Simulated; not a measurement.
# Valence photoemission of KZnF₃: which shell makes which peak

KZnF₃ in the cubic space group Pm3̄m, a = 4.050 Å. A PBE calculation by the program (a plane-wave cutoff of 420 eV and 6 × 6 × 6 k-points); the density of states was taken on 12 × 12 × 12 k-points. Each shell's density of states is weighted with its atomic cross section and its angular factor (linearly polarised light, analyser at 0°) and broadened (Gaussian of 0.3 eV, Lorentzian of 0.1 eV growing by 0.03 eV per eV of depth).

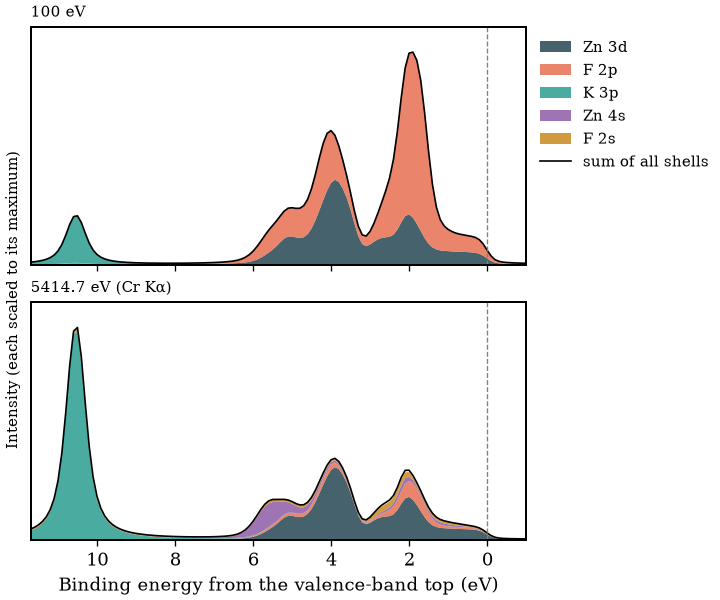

At 100 eV the plotted intensity is a mix of F 2p (55 %) and Zn 3d (37 %). At 5414.7 eV the plotted intensity is a mix of K 3p (40 %) and Zn 3d (38 %). The share of K 3p grows the most on going to the higher photon energy. Between 100 and 5414.7 eV the cross section per electron falls by a factor of 420000 for F 2p and of 97000 for Zn 3d. Other strong lines lie outside the plot: F 2s at 21.1 eV (with 5414.7 eV photons) and K 3s at 27.0 eV (with 5414.7 eV photons).

The levels are Kohn–Sham ones, so measured peaks can lie elsewhere, and satellites and background are missing. PBE puts filled localised shells such as Zn 3d too high; measured ones lie deeper as a rule.

Run time: 8.6 s on 2 threads of Intel Xeon Platinum 8488C (Sapphire Rapids), shared host (SCF, bands and DOS, PBE, KZnF3, 5 atoms, k-mesh 6×6×6, cutoff 420 eV, dense mesh 12×12×12).
